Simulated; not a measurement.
# TiAgHg2: single-point calculation

TiAgHg2 (P4/mmm, 4 atoms in the cell), computed with DFT PBEsol, scalar-relativistic, plane waves, PAW, no spin polarisation.

The structure derives from an entry of the Crystallography Open Database. It belongs to a series of runs on one base structure; here: states of the whole zone by energy, transport at constant relaxation time.

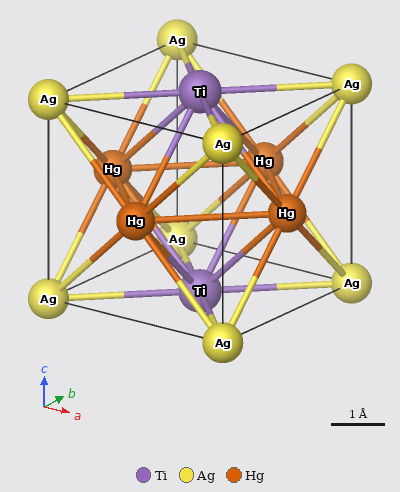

**Figure 1.** The structure (ball-and-stick view of the cell of the calculation, seen at an oblique angle). An atom can appear more than once, as a periodic image.

**The input**
```yaml
crystal:
  lattice:
    - [4.1500009892, 0.0, 0.0]
    - [0.0, 4.1500009892, 0.0]
    - [0.0, 0.0, 4.0600009677]
  atoms:
    - { symbol: Ti, position: [0.5, 0.5, 0.0] }
    - { symbol: Ag, position: [0.0, 0.0, 0.0] }
    - { symbol: Hg, position: [0.0, 0.5, 0.5] }
    - { symbol: Hg, position: [0.5, 0.0, 0.5] }
basis:
  ecutwfc: 420
  ecutrho_ratio: 4
kpoints:
  mp_grid: { grid: [8, 8, 8] }
hamiltonian:
  xc: pbesol
scf:
  occupations: { method: gaussian, width: 0.05 }
output:
  forces: true
  stress: true
  eigenvalues: true
  states_by_energy: { minimum_broadening: 0.05 }
```

Run on 4 threads of Arm Neoverse V2, 112 GiB of memory available, shared host.

Launched with:
```bash
dft run input.yaml --threads 4 --pin off --max-ram 9216MiB --backend cpu --events-out ev --progress --plain --runs-dir out
```

**The program's output**
```
Engine: dft, aarch64-unknown-linux-gnu
Pseudopotentials: kind: paw
Pseudopotential: Ti, paw, valence charge 12, recommended cutoff 420 eV (normal), Ti.paw
Pseudopotential: Ag, paw, valence charge 19, recommended cutoff 420 eV (normal), Ag.paw
Pseudopotential: Hg, paw, valence charge 20, recommended cutoff 420 eV (normal), Hg.paw
Functional definition: PBEsol
  exchange = pbesol_x
  correlation = pbesol_c
Crystal: 4 atoms, lattice volume = 69.923 Å³
Basis set: ecut = 420 eV, 1357 PW (Γ), exchange–correlation on 60×60×60 points (8 copies of the dense FFT grid, shifted against one another)
Bands: 43, of which v1, the nominal top of the filled ones, is band 36 counted from 1 (35 counted from 0)
Symmetry: 16 space group operations
Space group: P4/mmm (ITA 123), of the structure as read, at distance tolerance 4.1e-5 Å
k-points: 75 of 512
Non-local potential: Ti, projectors of the file, l = 0: 3, l = 1: 2, l = 2: 3, l = 3: 1
Non-local potential: Ag, projectors of the file, l = 0: 3, l = 1: 2, l = 2: 2, l = 3: 1
Non-local potential: Hg, projectors of the file, l = 0: 3, l = 1: 2, l = 2: 2, l = 3: 1
PAW form: soft (Blöchl's): semilocal exchange-correlation on the pseudo side does not see the compensation charge
PAW frozen core: Ti, regenerated for the run's functional, and the local potential with it (the file was generated under x = pbe(κ = 0.804, μ = 0.2195149727645171), c = pbe(β = 0.06672455060314922))
PAW frozen core: Ag, regenerated for the run's functional, and the local potential with it (the file was generated under x = pbe(κ = 0.804, μ = 0.2195149727645171), c = pbe(β = 0.06672455060314922))
PAW frozen core: Hg, regenerated for the run's functional, and the local potential with it (the file was generated under x = pbe(κ = 0.804, μ = 0.2195149727645171), c = pbe(β = 0.06672455060314922))
PAW one-centre angular grid: Ti, 590 points (default); XC on 64 Gauss nodes
PAW one-centre angular grid: Ag, 590 points (default); XC on 64 Gauss nodes
PAW one-centre angular grid: Hg, 590 points (default); XC on 64 Gauss nodes
Initial density: superposition of atomic densities (neutral atoms: chi_scale 0, normalization atom), corrected by the library's trained network
Initial wavefunctions: pseudopotential atomic-orbital guess
Functional: x = pbesol(κ = 0.804, μ = 0.12345679012345678), c = pbesol(β = 0.046)
SCF iter   1: F=—  HF=-37331.982160 eV  |F-HF|=—  |Δ(HF+E_count)|=         —  Δρ=1.29e-2  dr2=1.55e-1  ethr=1.77e-3  ⟨swp⟩=5.3  Hψ=10006  notcnv=0  defer=14
preconditioner: auto → Kerker (q_TF=auto, 2.735 Å⁻¹)  [metal: Δε(μ)=0.017 eV  Ē_g=8.911 eV  σ=0.050 eV  W_gap=0.19  n_scr=26 (ndim 8)  ℏωp=27.7 eV  f_vac=0.000  D(μ)=4.05/eV (n_scr^D=32)]
SCF iter   2: F=—  HF=-37331.965171 eV  |F-HF|=—  |Δ(HF+E_count)|=   1.70e-2  Δρ=6.79e-3  dr2=5.08e-2  ethr=2.19e-4  ⟨swp⟩=2.0  Hψ=4214  notcnv=0  defer=133
SCF iter   3: F=—  HF=-37331.957406 eV  |F-HF|=—  |Δ(HF+E_count)|=   7.77e-3  Δρ=1.04e-3  dr2=1.84e-3  ethr=7.15e-5  ⟨swp⟩=2.0  Hψ=3612  notcnv=0  defer=133
SCF iter   4: F=—  HF=-37331.957157 eV  |F-HF|=—  |Δ(HF+E_count)|=   2.49e-4  Δρ=3.42e-4  dr2=1.38e-4  ethr=2.59e-6  ⟨swp⟩=2.0  Hψ=3610  notcnv=0  defer=133
SCF iter   5: F=—  HF=-37331.957125 eV  |F-HF|=—  |Δ(HF+E_count)|=   3.13e-5  Δρ=9.97e-5  dr2=1.21e-5  ethr=1.95e-7  ⟨swp⟩=2.0  Hψ=4282  notcnv=0  defer=133
SCF iter   6: F=—  HF=-37331.957083 eV  |F-HF|=—  |Δ(HF+E_count)|=   4.22e-5  Δρ=3.10e-5  dr2=1.07e-6  ethr=1.71e-8  ⟨swp⟩=2.1  Hψ=4518  notcnv=0  defer=133
SCF iter   7: F=-37331.957083 eV  HF=-37331.957083 eV  |F-HF|=1.96e-8  |Δ(HF+E_count)|=   2.35e-7  Δρ=8.21e-6  dr2=5.13e-8  ethr=1.41e-10  ⟨swp⟩=8.5  Hψ=12143  notcnv=0
SCF 1 converged in 7 iterations: F = -37331.957083 eV  dr2 = 5.13e-8
  greatest PAW one-centre occupation: 1.001 electrons in one spin orbital (limit 2), on the Ag atom at site 1 (counted from 0), in its partial waves of l = 0
NSCF: frozen V_eff on 8 k-points
SCF converged after 7 iterations
Free energy (F): -37331.957083 eV
Harris-Foulkes:  -37331.957083 eV  (|F-HF|=1.96e-8)
Internal energy: -37331.951572 eV  (E = F + TS)
E sigma→0 (E₀):  -37331.954327 eV
Entropy (-TS):   -0.005511 eV (-1.378 meV/atom)
Fermi energy:    18.324058 eV
--- Per-component energies (eV) ---
  E_band       = -983.248873
  E_kinetic    = 2011.930220
  E_local      = -7378.873639  (includes V_loc(G=0)·N_el)
  E_nonlocal   = 240.284072
  E_hartree    = 3246.212613
  E_xc         = -722.962673
  E_vxc        = -885.603417  (∫ρ·V_xc dr)
  E_paw        = -24454.985736  (= ΣΔE_a)
  E_vpaw       = -1463.409365  (= ΣTr[D̂ρ^β])
  E_aug_tail   = 0.002242  (compensation charges beyond the density's cutoff)
  E_ewald      = -10274.678098
  E_core_change = 1.119426  (= ΣΔE_core)
  E_smearing   = -0.005511  (= −TS)
  E_closure    = 0.000000  (closes the sum)
  Σ components = -37331.957083   (vs F -37331.957083, Δ=0.00e0)
--- Forces (eV/Å), atoms counted from 1 ---
  atom   1  Ti    -0.00000000    -0.00000000    -0.00000000
  atom   2  Ag    -0.00000000     0.00000000     0.00000000
  atom   3  Hg     0.00000000     0.00000000     0.00000000
  atom   4  Hg     0.00000000    -0.00000000    -0.00000000
  max |Σ_I F_I| component: 3.91e-28 eV/Å
--- Stress (GPa, compression-positive) ---
        8.087903       0.000000       0.000000
        0.000000       8.087903       0.000000
        0.000000       0.000000       6.301029
  P = ⅓ Tr σ = 7.4923 GPa (74.923 kbar)
--- Band table (eV; the first three rows and the last of 75) ---
  k-point 0: bands = ["-97.0777", "-97.0739", "-73.8701", "-45.4863", "-45.4863", "-45.4627", "-45.4519", "-45.4158", "-45.4158", "-38.7080", "-37.3877", "-37.3877", "-37.3395", "-15.0942", "-15.0942", "-15.0381", "8.3870", "9.4607", "9.5368", "9.9177", "10.0449", "10.0449", "10.5056", "11.3028", "11.3028", "11.9666", "12.7545", "13.4811", "13.8398", "13.9415", "14.5430", "14.5430", "18.1496", "18.4593", "18.4593", "18.6903", "18.9014", "19.8091", "19.8091", "19.8159", "22.3295", "24.3495", "25.7105"]
  k-point 1: bands = ["-97.0777", "-97.0739", "-73.8701", "-45.4863", "-45.4863", "-45.4627", "-45.4520", "-45.4157", "-45.4157", "-38.7078", "-37.3877", "-37.3877", "-37.3397", "-15.0945", "-15.0945", "-15.0405", "8.5161", "9.5046", "9.5539", "10.0093", "10.0883", "10.0883", "10.6240", "11.3209", "11.3209", "11.9715", "12.7547", "13.4525", "13.7578", "13.8776", "14.3228", "14.3228", "17.4924", "18.1722", "18.3999", "18.3999", "19.2505", "19.8020", "20.1380", "20.1380", "22.0031", "25.1085", "26.0532"]
  k-point 2: bands = ["-97.0777", "-97.0739", "-73.8701", "-45.4863", "-45.4863", "-45.4630", "-45.4522", "-45.4157", "-45.4157", "-38.7074", "-37.3878", "-37.3878", "-37.3402", "-15.0950", "-15.0950", "-15.0465", "8.8393", "9.5962", "9.6124", "10.2020", "10.2020", "10.3196", "10.9531", "11.3692", "11.3692", "11.9836", "12.7552", "13.3825", "13.5156", "13.6754", "13.8432", "13.8432", "15.7985", "18.2070", "18.2070", "18.2437", "19.3209", "19.7692", "21.0418", "21.0418", "21.2413", "25.4564", "26.3872"]
  k-point 74: bands = ["-97.0758", "-97.0758", "-73.8701", "-45.5055", "-45.4668", "-45.4579", "-45.4579", "-45.4360", "-45.3973", "-38.7069", "-37.3882", "-37.3882", "-37.3402", "-15.1008", "-15.1008", "-15.0480", "9.6535", "9.6535", "9.7343", "9.7725", "10.9891", "10.9891", "11.2622", "11.2622", "11.2988", "11.4306", "13.5758", "13.5758", "13.5992", "13.7510", "14.3034", "16.2296", "16.4971", "16.7616", "16.7616", "17.0552", "17.0552", "18.0128", "19.7111", "19.7523", "21.3723", "21.3723", "22.7015"]
```

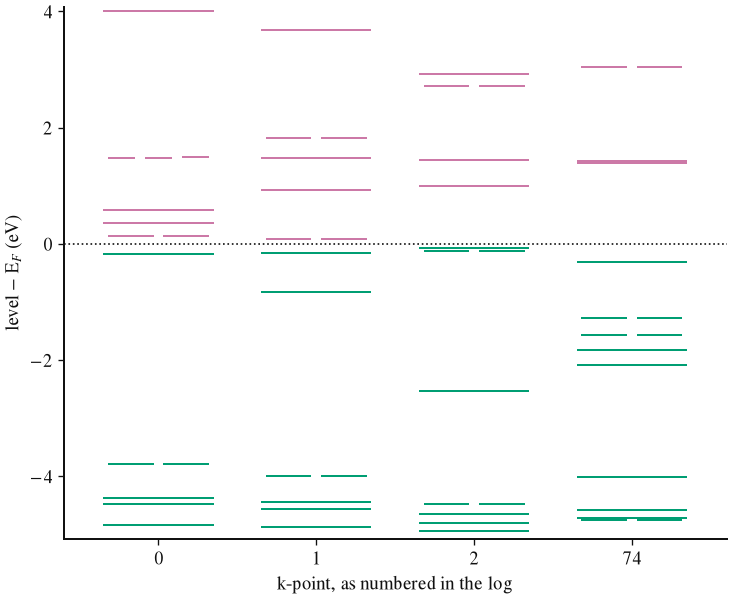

**Figure 2.** Kohn–Sham levels near the Fermi level (dotted) at the few k-points that the log prints; levels within 0.02 eV of each other stand side by side. The system is metallic on the full mesh.

**Summary**

```tsv
quantity	value
outcome	converged
space group (tolerance 0.01 Å)	P4/mmm (123)
electrons treated	71
free energy	−37331.9571 eV
Fermi energy	18.324 eV
gap on the k-point mesh	none (metallic)
pressure	7.49 GPa
largest force (length of the vector)	under 0.001 eV/Å
wall time	89 s (CPU time 5.9 min)
peak memory	0.96 GiB
```

Spin–orbit coupling is left out, which matters for Hg. The cell is under a pressure of 7.5 GPa at this level, so it is not at its equilibrium volume.
